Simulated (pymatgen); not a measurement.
# Diffraction lines of PrO₂

PrO₂ in the cubic space group Fm3̄m, with a = 5.381 Å. This is a computed pattern, not a measured one: kinematic neutron intensities for neutrons of 1.622 Å from 10° to 120°, with B factors of 0.4 to 0.7 Å², nuclear scattering alone. Lines under 1 % of the strongest are left out.

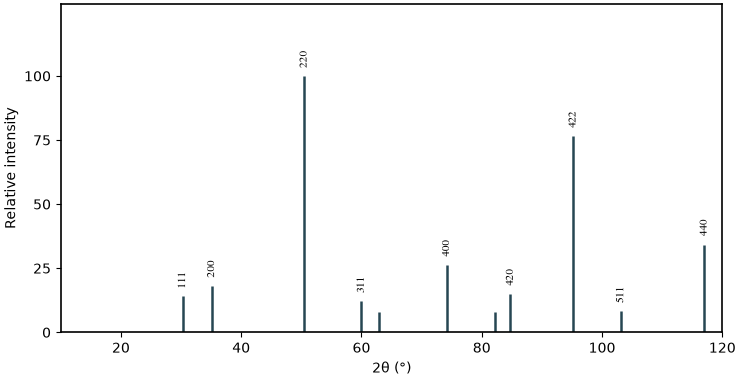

The highest line, (220), stands at 2θ = 50.46° (d = 1.903 Å). The next strongest, (422) at 95.18°, reaches 76 % of it. Towards low angles the pattern ends with (111) at 30.26°, from planes 3.107 Å apart. (220) gathers 12 equivalent planes, which helps it to its height in a powder. All indices of a line are either even or odd throughout, as face centring demands.

Cost of the run (pymatgen, neutron powder pattern, PrO2): 1.2 s of wall time on 1 thread of Arm Neoverse V2, shared host.
